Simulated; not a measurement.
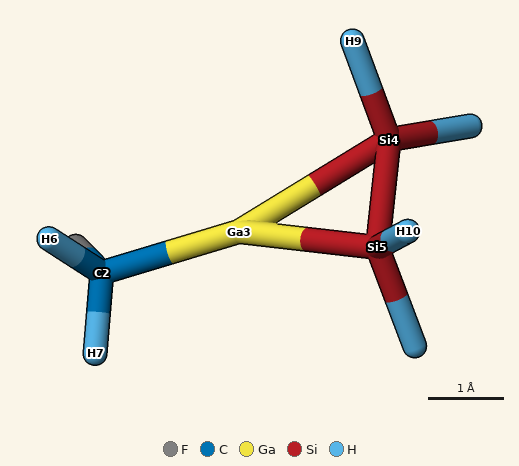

**Figure 1.** The structure (stick view, seen at a tilt; atoms are numbered from 1 in the order of the input). Sticks mark near contacts. Bond lengths as drawn: C–F 1.38 Å, C–Ga 1.99 Å, C–H 1.10 Å, Ga–Si 2.39 to 2.41 Å, H–Si 1.49 to 1.50 Å and Si–Si 2.32 Å.

# Run report: CH₆FGaSi₂, single-point calculation

The run: single-point calculation of CH₆FGaSi₂, SMILES F[CH2][Ga]1[SiH2][SiH2]1. Method and program: RKS B2GP-PLYP/def2-TZVPP.

The geometry comes from this level: PBE0-D4/def2-TZVP. Figures and captions count atoms from 1; the log counts them from 0 in places.

### Output
```
Functional definition: B2GP-PLYP
  name "B2GP-PLYP"
  cite "Karton, Tarnopolsky, Lamère, Schatz & Martin, J. Phys. Chem. A 112, 12868 (2008) doi:10.1021/jp801805p"
  cite "Becke, Phys. Rev. A 38, 3098 (1988) doi:10.1103/PhysRevA.38.3098"
  cite "Lee, Yang & Parr, Phys. Rev. B 37, 785 (1988) doi:10.1103/PhysRevB.37.785"
  parameter a = 0.65
  parameter c = 0.36
  exchange = (1 - a)*b88_x + a*exact_x
  correlation = (1 - c)*lyp_c + c*(mp2_os + mp2_ss)
782 factors; integrals over basis functions are off by at most 1.6e0 eV
mean field evaluation 1: about -71947.3159 eV, gradient 3.0e1 eV
mean field evaluation 2: about -71947.3152 eV, gradient 3.0e1 eV
mean field evaluation 4: about -71949.3875 eV, gradient 4.0e0 eV
mean field evaluation 8: about -71949.4226 eV, gradient 9.8e-2 eV
mean field evaluation 16: about -71949.4226 eV, gradient 5.2e-5 eV
mean field -71949.42263402 eV, -2644.0925127300 hartree, gradient 2.9e-6 eV, S^2 0.000000; 0 other end points of the search recorded, 0 dependent functions left out
21 core orbitals not correlated: weight in the atoms' cores, before any rotation towards them, 1.000 or more for the frozen orbitals, at most 0.000 for the correlated occupied ones
reference -71949.42278083 eV, -2644.0925181250 hartree; 19, 19 occupied and 238, 238 virtual orbitals, 782 factors
second order -27.96470148 eV of doubles, -0.00000000 eV of singles
the calculation of the forces begins
Total energy: -71959.49007336 eV, -2644.4624843017 hartree
Atom 0 at     0.332949     2.632822     1.884845 Å, force    -0.081136     0.075655     0.209355 eV/Å
Atom 1 at     0.814764     2.201411     0.660728 Å, force     0.228254     0.035730    -0.353914 eV/Å
Atom 2 at     0.121582     0.409598     0.154087 Å, force     0.005469     0.037051     0.021858 eV/Å
Atom 3 at    -1.365558    -1.457446     0.322837 Å, force    -0.252085    -0.089424     0.062429 eV/Å
Atom 4 at     0.320756    -1.521173    -1.270894 Å, force     0.157162    -0.174104    -0.137881 eV/Å
Atom 5 at     0.534411     2.935532    -0.102603 Å, force     0.063882    -0.113402     0.147161 eV/Å
Atom 6 at     1.908956     2.169847     0.707263 Å, force    -0.192805     0.031838    -0.004693 eV/Å
Atom 7 at    -1.799930    -2.488618     1.306295 Å, force     0.059052     0.137042    -0.124236 eV/Å
Atom 8 at    -2.557942    -0.839201    -0.335758 Å, force     0.138811    -0.076572     0.081954 eV/Å
Atom 9 at     0.246723    -1.951751    -2.695626 Å, force     0.012059     0.063748     0.181172 eV/Å
Atom 10 at     1.508690    -2.148021    -0.610473 Å, force    -0.138662     0.072438    -0.083206 eV/Å
Dipole moment:     0.164793     0.096366    -0.214747 e Å
```

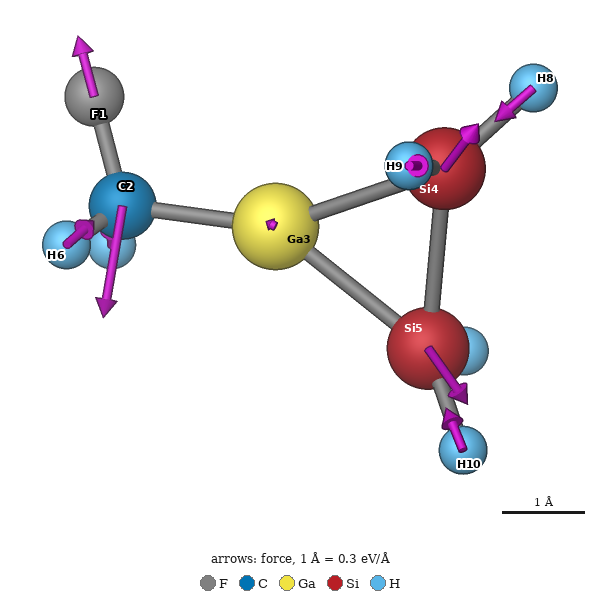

**Figure 2.** Forces on the atoms as pink arrows (ball-and-stick view, seen at a tilt; atoms are numbered from 1 in the order of the input). The largest act on C2 (0.42 eV/Å); Si4, Si5 (0.27 eV/Å); F1 (0.24 eV/Å); H6, H7 (0.20 eV/Å), among others. The geometry is not a stationary point of this energy.

This output came from the following input.

### Input file
```yaml
crystal:
  periodic: [false, false, false]
  atoms:
    - {symbol: F, position_ang: [0.332949, 2.632822, 1.884845]}
    - {symbol: C, position_ang: [0.814764, 2.201411, 0.660728]}
    - {symbol: Ga, position_ang: [0.121582, 0.409598, 0.154087]}
    - {symbol: Si, position_ang: [-1.365558, -1.457446, 0.322837]}
    - {symbol: Si, position_ang: [0.320756, -1.521173, -1.270894]}
    - {symbol: H, position_ang: [0.534411, 2.935532, -0.102603]}
    - {symbol: H, position_ang: [1.908956, 2.169847, 0.707263]}
    - {symbol: H, position_ang: [-1.799930, -2.488618, 1.306295]}
    - {symbol: H, position_ang: [-2.557942, -0.839201, -0.335758]}
    - {symbol: H, position_ang: [0.246723, -1.951751, -2.695626]}
    - {symbol: H, position_ang: [1.508690, -2.148021, -0.610473]}
basis:
  gaussian: {orbitals: def2-TZVPP, fitting: {mean_field: def2-universal-jkfit}}
hamiltonian: {xc: {name: B2GP-PLYP}}
output: {forces: true}
```

Run as:
```bash
dft run in.yaml --threads 4 --pin off --events-out ev --progress --plain --max-ram 10444MiB
```

### Summary

| quantity | value |
| --- | --- |
| outcome | converged |
| total energy | −71959.4901 eV |
| mean-field energy | −71949.4228 eV |
| SCF solution under orbital rotations | stable |
| largest force (length of the vector) | 0.423 eV/Å |
| dipole moment | 1.38 D |
| hardware | 4 threads of Arm Neoverse V2, 23 GiB of memory available, shared host |
| wall time | 14 s (CPU time 54 s) |
| peak memory | 0.75 GiB |
